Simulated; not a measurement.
# Ti₂Ag: crystal structure

Ti₂Ag, tetragonal, space group I4/mmm (No. 139), a = 2.934 Å and c = 11.904 Å. Cell and atoms were relaxed with r²SCAN.

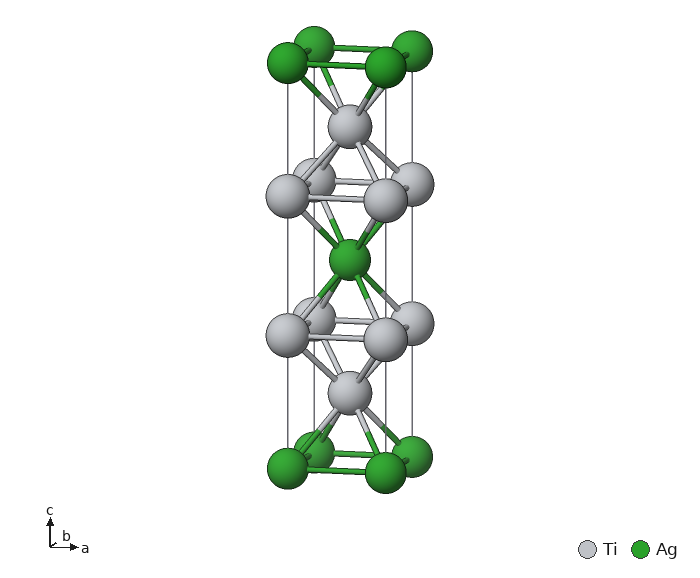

The frame is the conventional cell.

Around each Ti lie eight Ti and four Ag, at the corners of a cuboctahedron, four at 2.79 Å and eight at 2.91–2.93 Å. Around each Ag lie eight Ti and four Ag, at the corners of a cuboctahedron, 2.91–2.93 Å away.

With 2 formula units in a cell of 102.5 Å³ the density is 6.60 g/cm³. The structure is taken as given: this run doesn't tell whether it is the form that the compound takes at room conditions.

Cost of the run (cell relaxation, r2SCAN, Ti2Ag, 3 atoms, k-mesh 18×18×18, cutoff 500 eV): 77 s of wall time on 4 threads of Arm Neoverse V2, shared host.
